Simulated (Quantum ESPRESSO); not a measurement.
# Angle-resolved view of monolayer T-GeI2, part 2 of 6

Aim: the bands that angle-resolved photoemission would see on monolayer T-GeI2, and the vacuum level.

Quantum ESPRESSO 7.5; DFT, PBEsol, plane waves, ultrasoft GBRV pseudopotentials, scalar-relativistic (the session's first sound run).

So far, gap on the k-mesh (eV): step 2 (the crystal that the slab is cut from) 1.77.

## (3) Relaxation

System of this step: GeI2. The cell holds 3 atoms: 2 I and 1 Ge. Its edges and angles: a = 4.130 Å, b = 4.130 Å, c = 18.395 Å, α = 90.0°, β = 90.0°, γ = 120.0°. It derives from GeI2. How the cell was made: sheets cut from a layered crystal; 1 sheet. Regions: L1, 1 atom (1 I); L2, 1 atom (1 Ge); L3, 1 atom (1 I). Vacuum lies along c.

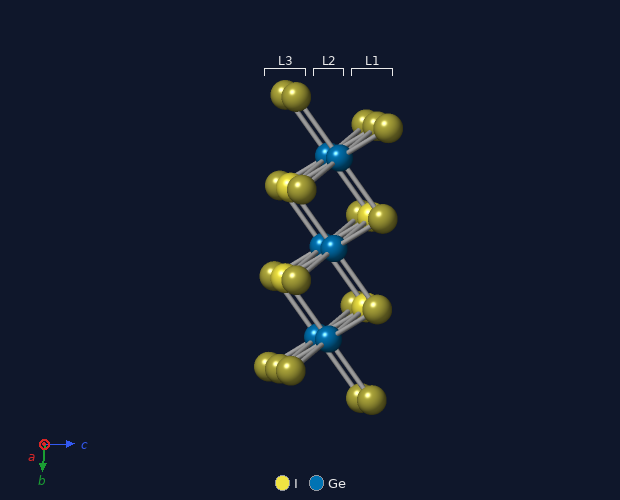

The cell of this step (iodine yellow, germanium blue). 1×2×1 cells are drawn. Some periodic images of atoms are drawn too.

The cut or typed positions aren't at rest, and spectra shift with geometry, so the relaxation comes first. A dispersion term is on.

Input file relax.in:

```
&control
  calculation = 'relax'
  prefix = 'pes'
  outdir = './tmp'
  pseudo_dir = './pp'
  tprnfor = .true.
  nstep = 45
  forc_conv_thr = 0.00117
/
&system
  ibrav = 0
  nat = 3
  ntyp = 2
  ecutwfc = 40.0
  ecutrho = 200.0
  occupations = 'smearing'
  nbnd = 22
  smearing = 'fd'
  degauss = 0.00147
  vdw_corr = 'dft-d3'
  dftd3_version = 4
/
&electrons
  conv_thr = 1.8e-08
  mixing_beta = 0.3
  electron_maxstep = 120
  mixing_mode = 'local-TF'
/
&ions
/
ATOMIC_SPECIES
I 126.9045 i_pbesol_v1.uspp.F.UPF
Ge 72.6300 ge_pbesol_v1.4.uspp.F.UPF
CELL_PARAMETERS angstrom
 4.130000000 0.000000000 0.000000000
 -2.065000000 3.576684918 0.000000000
 0.000000000 0.000000000 18.395000000
ATOMIC_POSITIONS crystal
I 0.333333333 0.666666667 0.592280511
Ge 0.000000000 0.000000000 0.500000000
I 0.666666667 0.333333333 0.407719489
K_POINTS automatic
6 6 1 0 0 0
```

Started as:

```
OMP_NUM_THREADS=1 mpirun -n 4 pw.x -nk 4 -in relax.in > relax.out
```

Output:

```text
[banner, memory and clock lines left out]
Program PWSCF v.7.5 starts

          URL

     Message from routine setup:
     using ibrav=0 with symmetry is DISCOURAGED, use correct ibrav instead

     G-vector sticks info

     bravais-lattice index     =            0
     lattice parameter (alat)  =       7.8046  a.u.
     unit-cell volume          =    1833.6951 (a.u.)^3
     number of atoms/cell      =            3
     number of atomic types    =            2
     number of electrons       =        28.00
     number of Kohn-Sham states=           22
     kinetic-energy cutoff     =      40.0000  Ry
     charge density cutoff     =     200.0000  Ry
     scf convergence threshold =      1.8E-08
     mixing beta               =       0.3000
     number of iterations used =            8  local-TF  mixing
     energy convergence thresh.=      1.0E-04
     force convergence thresh. =      1.2E-03
     Exchange-correlation= SLA  PW   PSX  PSC
                           (   1   4  10   8   0   0   0)
     nstep                     =           45

     celldm(1)=   7.804569  celldm(2)=   0.000000  celldm(3)=   0.000000
     celldm(4)=   0.000000  celldm(5)=   0.000000  celldm(6)=   0.000000

     crystal axes: (cart. coord. in units of alat)
               a(1) = (   1.000000   0.000000   0.000000 )
               a(2) = (  -0.500000   0.866025   0.000000 )
               a(3) = (   0.000000   0.000000   4.453995 )

     reciprocal axes: (cart. coord. in units 2 pi/alat)
               b(1) = (  1.000000  0.577350 -0.000000 )
               b(2) = (  0.000000  1.154701  0.000000 )
               b(3) = (  0.000000 -0.000000  0.224518 )

     PseudoPot. # 1 for I  read from file:
     ./pp/i_pbesol_v1.uspp.F.UPF
     Pseudo is Ultrasoft + core correction, Zval =  7.0
     Generated by new atomic code, or converted to UPF format
     Using radial grid of  893 points,  6 beta functions with:
                l(1) =   0
                l(2) =   0
                l(3) =   1
                l(4) =   1
                l(5) =   2
                l(6) =   2
     Q(r) pseudized with  8 coefficients,  rinner =    1.500   1.500   1.500
                                                       1.500   1.500

     PseudoPot. # 2 for Ge read from file:
     ./pp/ge_pbesol_v1.4.uspp.F.UPF
     Pseudo is Ultrasoft + core correction, Zval = 14.0
     Generated by new atomic code, or converted to UPF format
     Using radial grid of  873 points,  6 beta functions with:
                l(1) =   0
                l(2) =   0
                l(3) =   1
                l(4) =   1
                l(5) =   2
                l(6) =   2
     Q(r) pseudized with  8 coefficients,  rinner =    1.400   1.400   1.400
                                                       1.400   1.400

     atomic species   valence    mass     pseudopotential
     I                 7.00   126.90450     I ( 1.00)
     Ge               14.00    72.63000     Ge( 1.00)

     12 Sym. Ops., with inversion, found

   Cartesian axes

     site n.     atom                  positions (alat units)
         1        I      tau(   1) = (  -0.0000000   0.5773503   2.6380145  )
         2        Ge     tau(   2) = (   0.0000000   0.0000000   2.2269976  )
         3        I      tau(   3) = (   0.5000000   0.2886751   1.8159806  )

     DFT-D3 Dispersion Correction (3-body terms):
       Reference C6 values for interpolation:

         atom   Coordination number   C6
         Ge         0.000           727.09
         Ge         0.943           633.70
         Ge         1.945           573.31
         Ge         2.919           459.90
         Ge         3.897           360.58
         I          0.000           703.93
         I          0.997           717.00

       Values used:

         atom   Coordination number  R0_AB[au]  C6      C8
         I          3.263            3.532    717.00  65856.01
         Ge         5.038            3.649    360.58  33210.61
         I          3.263            3.532    717.00  65856.01

         Molecular C6 ( Ry / a.u.^6 ) =      5259.55

     number of k points=     7  Fermi-Dirac smearing, width (Ry)=  0.0015
                       cart. coord. in units 2pi/alat
        k(    1) = (   0.0000000   0.0000000   0.0000000), wk =   0.0555556
        k(    2) = (   0.0000000   0.1924501   0.0000000), wk =   0.3333333
        k(    3) = (   0.0000000   0.3849002   0.0000000), wk =   0.3333333
        k(    4) = (   0.0000000  -0.5773503   0.0000000), wk =   0.1666667
        k(    5) = (   0.1666667   0.2886751   0.0000000), wk =   0.3333333
        k(    6) = (   0.1666667   0.4811252   0.0000000), wk =   0.6666667
        k(    7) = (   0.3333333   0.5773503   0.0000000), wk =   0.1111111

     Dense  grid:    87763 G-vectors     FFT dimensions: (  36,  36, 160)

     Smooth grid:    62731 G-vectors     FFT dimensions: (  32,  32, 144)

     Check: negative core charge=   -0.000002

     Initial potential from superposition of free atoms

     starting charge      27.9990, renormalised to      28.0000

     negative rho (up, down):  1.994E-04 0.000E+00
     Starting wfcs are   17 randomized atomic wfcs +    5 random wfcs

     per-process dynamical memory:    67.0 Mb

     Self-consistent Calculation

     iteration #  1     ecut=    40.00 Ry     beta= 0.30
     Davidson diagonalization with overlap
     ethr =  1.00E-02,  avg # of iterations =  7.0

     Threshold (ethr) on eigenvalues was too large:
     Diagonalizing with lowered threshold

     Davidson diagonalization with overlap
     ethr =  4.01E-05,  avg # of iterations =  8.9

     negative rho (up, down):  3.688E-05 0.000E+00

     total energy              =    -343.55935636 Ry
     estimated scf accuracy    <       0.01062479 Ry

     iteration #  2     ecut=    40.00 Ry     beta= 0.30
     Davidson diagonalization with overlap
     ethr =  3.79E-05,  avg # of iterations =  1.0

     negative rho (up, down):  1.407E-05 0.000E+00

     total energy              =    -343.55748858 Ry
     estimated scf accuracy    <       0.00641993 Ry

     iteration #  3     ecut=    40.00 Ry     beta= 0.30
     Davidson diagonalization with overlap
     ethr =  2.29E-05,  avg # of iterations =  2.0

     negative rho (up, down):  2.335E-06 0.000E+00

     total energy              =    -343.55822308 Ry
     estimated scf accuracy    <       0.00021422 Ry

     iteration #  4     ecut=    40.00 Ry     beta= 0.30
     Davidson diagonalization with overlap
     ethr =  7.65E-07,  avg # of iterations =  6.7

     negative rho (up, down):  6.544E-07 0.000E+00

[...]
estimated scf accuracy    <          1.9E-09 Ry

     iteration #  8     ecut=    40.00 Ry     beta= 0.30
     Davidson diagonalization with overlap
     ethr =  6.89E-12,  avg # of iterations =  2.0

[...]
total energy              =    -343.55922288 Ry
     estimated scf accuracy    <          1.0E-09 Ry

     iteration #  9     ecut=    40.00 Ry     beta= 0.30
     Davidson diagonalization with overlap
     ethr =  3.58E-12,  avg # of iterations =  2.0

[...]
End of self-consistent calculation

[...]
k = 0.0000-0.5774 0.0000 (  7862 PWs)   bands (ev):

[...]
k = 0.1667 0.4811 0.0000 (  7837 PWs)   bands (ev):

[...]
k = 0.3333 0.5774 0.0000 (  7872 PWs)   bands (ev):

[...]
2.2526   5.2723   5.7446   5.7447   5.9509   6.3219

     the Fermi energy is    -0.6405 ev

!    total energy              =    -343.55922288 Ry
     estimated scf accuracy    <          2.7E-10 Ry
     smearing contrib. (-TS)   =       0.00000000 Ry
     internal energy E=F+TS    =    -343.55922288 Ry

     The total energy is F=E-TS. E is the sum of the following terms:
     one-electron contribution =    -751.06800976 Ry
     hartree contribution      =     387.09879606 Ry
     xc contribution           =    -153.28320543 Ry
     ewald contribution        =     173.73565037 Ry
     DFT-D3 Dispersion         =      -0.04245411 Ry

     convergence has been achieved in   9 iterations

     negative rho (up, down):  7.083E-05 0.000E+00

     Forces acting on atoms (cartesian axes, Ry/au):

     atom    1 type  1   force =     0.00000000    0.00000000    0.00015880
     atom    2 type  2   force =     0.00000000   -0.00000000    0.00000000
     atom    3 type  1   force =     0.00000000    0.00000000   -0.00015880

     Total force =     0.000225     Total SCF correction =     0.000012
     Energy error            =      1.4E-04 Ry
     Gradient error          =      1.6E-04 Ry/Bohr

     number of scf cycles    =   6
     number of bfgs steps    =   5

     energy             old  =    -343.5590824943 Ry
     energy             new  =    -343.5592228776 Ry

     CASE: energy            _new < energy            _old

     new trust radius        =       0.0016434705 bohr
     new conv_thr            =       0.0000000002 Ry

ATOMIC_POSITIONS (crystal)
I                0.3333333330        0.6666666670        0.5951504969
Ge              -0.0000000000        0.0000000000        0.5000000000
I                0.6666666670        0.3333333330        0.4048495031

     XML data file
     NEW-OLD atomic charge density approx. for the potential

     Check: negative core charge=   -0.000002

     negative rho (up, down):  7.080E-05 0.000E+00

     per-process dynamical memory:    71.5 Mb

     Self-consistent Calculation

     iteration #  1     ecut=    40.00 Ry     beta= 0.30
     Davidson diagonalization with overlap
     ethr =  1.00E-06,  avg # of iterations =  2.0

     Threshold (ethr) on eigenvalues was too large:
     Diagonalizing with lowered threshold

     Davidson diagonalization with overlap
     ethr =  2.28E-10,  avg # of iterations =  5.0

     negative rho (up, down):  7.076E-05 0.000E+00

     total energy              =    -343.55922315 Ry
     estimated scf accuracy    <       0.00000010 Ry

     iteration #  2     ecut=    40.00 Ry     beta= 0.30
     Davidson diagonalization with overlap
     ethr =  3.61E-10,  avg # of iterations =  1.0

     negative rho (up, down):  7.069E-05 0.000E+00

     total energy              =    -343.55922313 Ry
     estimated scf accuracy    <       0.00000006 Ry

     iteration #  3     ecut=    40.00 Ry     beta= 0.30
     Davidson diagonalization with overlap
     ethr =  2.17E-10,  avg # of iterations =  2.0

     negative rho (up, down):  7.107E-05 0.000E+00

     total energy              =    -343.55922314 Ry
     estimated scf accuracy    <          1.5E-09 Ry

     iteration #  4     ecut=    40.00 Ry     beta= 0.30
     Davidson diagonalization with overlap
     ethr =  5.48E-12,  avg # of iterations =  2.3

     negative rho (up, down):  7.111E-05 0.000E+00

     total energy              =    -343.55922314 Ry
     estimated scf accuracy    <          1.9E-10 Ry

     iteration #  5     ecut=    40.00 Ry     beta= 0.30
     Davidson diagonalization with overlap
     ethr =  6.80E-13,  avg # of iterations =  3.1

     negative rho (up, down):  7.084E-05 0.000E+00

     End of self-consistent calculation

          k = 0.0000 0.0000 0.0000 (  7791 PWs)   bands (ev):

[...]
0.8761   3.0544   3.4461   4.0329   4.9280   5.6444

          k = 0.0000 0.1925 0.0000 (  7817 PWs)   bands (ev):

[...]
1.4544   3.4418   3.5990   4.3807   4.5004   5.4015

          k = 0.0000 0.3849 0.0000 (  7826 PWs)   bands (ev):

[...]
1.8301   3.3025   4.3103   4.6807   5.3696   6.2150

          k = 0.0000-0.5774 0.0000 (  7862 PWs)   bands (ev):

   -26.0217 -26.0172 -26.0128 -26.0102 -26.0091 -13.9166 -13.7809  -9.5159
    -6.1176  -4.6318  -4.3256  -3.5185  -3.0226  -2.9226   0.9890   1.7219
     1.7873   2.9285   5.6342   5.6847   5.8095   6.1210

          k = 0.1667 0.2887 0.0000 (  7810 PWs)   bands (ev):

   -26.0200 -26.0177 -26.0119 -26.0117 -26.0101 -14.4089 -13.8601  -9.0222
    -5.0822  -4.8969  -3.9226  -3.4778  -3.1588  -1.9096   1.0793   1.6054
     1.8056   3.8499   4.1057   4.6554   4.7455   5.1300

          k = 0.1667 0.4811 0.0000 (  7837 PWs)   bands (ev):

   -26.0209 -26.0179 -26.0121 -26.0106 -26.0095 -13.9670 -13.7342  -9.4582
    -5.8453  -5.0426  -4.6466  -3.6495  -3.2701  -2.2874   1.3455   1.7609
     1.9303   3.7248   5.1237   5.4016   5.9216   6.0674

          k = 0.3333 0.5774 0.0000 (  7872 PWs)   bands (ev):

   -26.0195 -26.0195 -26.0107 -26.0105 -26.0105 -13.7444 -13.7444  -9.5965
    -5.5247  -5.5247  -5.2813  -3.5136  -3.5136  -2.2649   1.6563   1.6563
     2.2500   5.2741   5.7460   5.7460   5.9511   6.3215

     the Fermi energy is    -0.6411 ev

!    total energy              =    -343.55922314 Ry
     estimated scf accuracy    <          2.1E-11 Ry
     smearing contrib. (-TS)   =       0.00000000 Ry
     internal energy E=F+TS    =    -343.55922314 Ry

     The total energy is F=E-TS. E is the sum of the following terms:
     one-electron contribution =    -750.91519761 Ry
     hartree contribution      =     387.02207326 Ry
     xc contribution           =    -153.28261743 Ry
     ewald contribution        =     173.65896615 Ry
     DFT-D3 Dispersion         =      -0.04244751 Ry

     convergence has been achieved in   5 iterations

     negative rho (up, down):  7.084E-05 0.000E+00

     Forces acting on atoms (cartesian axes, Ry/au):

     atom    1 type  1   force =     0.00000000   -0.00000000    0.00000303
     atom    2 type  2   force =     0.00000000   -0.00000000    0.00000000
     atom    3 type  1   force =    -0.00000000   -0.00000000   -0.00000303

     Total force =     0.000004     Total SCF correction =     0.000004
     SCF correction compared to forces is large: reduce conv_thr to get better values
     Energy error            =      2.6E-07 Ry
     Gradient error          =      3.0E-06 Ry/Bohr

     bfgs converged in   7 scf cycles and   6 bfgs steps
     (criteria: energy <  1.0E-04 Ry, force <  1.2E-03 Ry/Bohr)

     End of BFGS Geometry Optimization

     Final energy             =    -343.5592231397 Ry

     File ./tmp/pes.bfgs deleted, as requested
Begin final coordinates

ATOMIC_POSITIONS (crystal)
I                0.3333333330        0.6666666670        0.5951504969
Ge              -0.0000000000        0.0000000000        0.5000000000
I                0.6666666670        0.3333333330        0.4048495031
End final coordinates

     XML data file, charge density, pseudopotentials, collected wavefunctions

                                        0.00s GPU  (     421 calls)
```

The job ended after 65 s (4 MPI ranks of Arm Neoverse V1, shared host; 4.4 min of CPU time).

Relaxation path:

| step | energy less that of the first step (eV) | largest force (eV/Å) |
| --- | --- | --- |
| 1 | 0.0000 | 0.2539 |
| 2 | -0.0025 | 0.2276 |
| 3 | -0.0050 | 0.1991 |
| 4 | -0.0080 | 0.1570 |
| 5 | -0.0113 | 0.0951 |
| 6 | -0.0132 | 0.0041 |
| 7 | -0.0132 | 0.0001 |

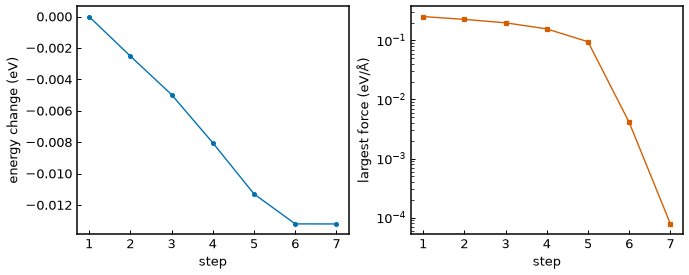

Energy and largest force along the relaxation.

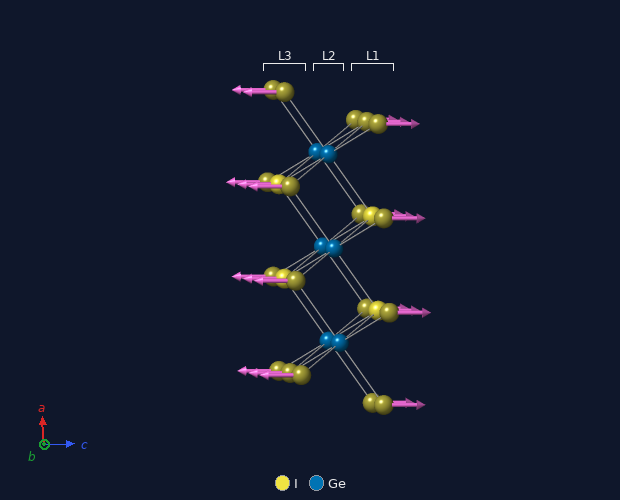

Displacements in the relaxation, exaggerated; the longest in the cell stands for 0.05 Å. 2×1×1 cells are drawn. Some periodic images of atoms are drawn too.

The atoms that moved most (Å):

| atom | dx | dy | dz | length |
| --- | --- | --- | --- | --- |
| I1 | 0.000 | 0.000 | 0.053 | 0.053 |
| I3 | 0.000 | 0.000 | -0.053 | 0.053 |

The relaxed structure:

```xyz
3
Lattice="4.1300 0.0000 0.0000 -2.0650 3.5767 0.0000 0.0000 0.0000 18.3950" Properties=species:S:1:pos:R:3
I     0.0000    2.3845   10.9478
Ge    0.0000    0.0000    9.1975
I     2.0650    1.1922    7.4472
```

Numbers from this step:

```
free energy       : -4674.3614 eV
Fermi energy      : -0.6411 eV
gap on the k-mesh : 2.102 eV
```

The relaxation ends 4.4 meV an atom lower, with a largest force of 7.8e-5 eV/Å.

(Part 2 of 6 ends here.)

[Logs are printed without paths, hosts, clocks, repeated set-up lines and the standing remarks that a program may print on its own settings, such as how far it seeks lower states.]

[Hosts, paths, dates, database ids (printed as entryN), source tags and the programs' standing remarks are cut or masked in the printed files.]

[Maps of the electrostatic potential energy from the unnamed code leave out the sawtooth potential of an applied field or a dipole correction, so their vacuum need not be flat; work functions include it.]
